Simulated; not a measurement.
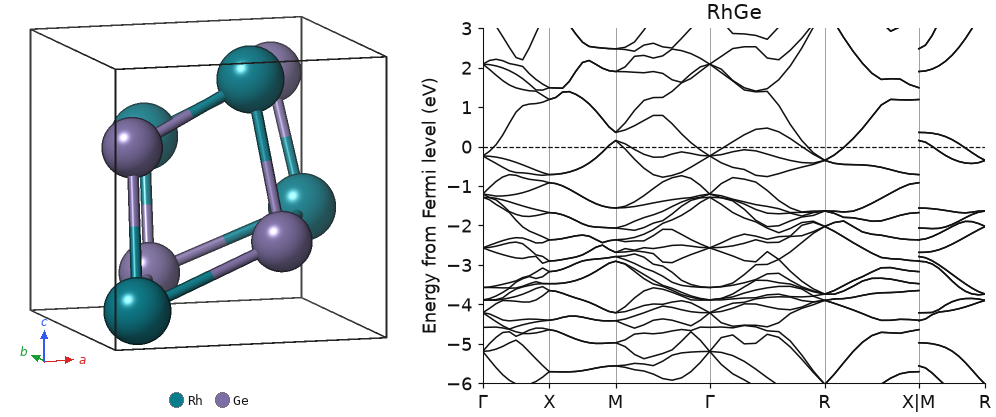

Band structure, beside the structure. Energies are counted from the Fermi level.

The material is RhGe, space group P2_13 (No. 198), 8 atoms in the cell; cubic a = 4.908 Å.

Computed with an electronic-structure code: PBEsol, built-in PAW, no spin polarisation, no spin-orbit coupling, 6×6×6 k mesh, 420 eV cutoff, Fermi-Dirac smearing of 0.05 eV.

### Is there a gap at the Fermi level?

A metal: 4 bands cross the Fermi level along this path.

### Which levels at Γ lie nearest to the Fermi level?

At Γ the nearest levels lie 0.24 eV below and 2.09 eV above the Fermi level.

### On which lines of the path do bands cross the Fermi level?

Bands cross the Fermi level on every line of the path.

The PAW data sets were made with another functional. The cell is a database's computed one. Bands are joined in order of energy, so crossings between the computed points show as kinks or gaps.

Time and hardware: the PBEsol band structure behind this (8 atoms in its input) took 23 s (wall time) on 4 threads of Arm Neoverse V2, with a peak memory of 0.72 GiB. The host was shared with other jobs. The program was a development build.
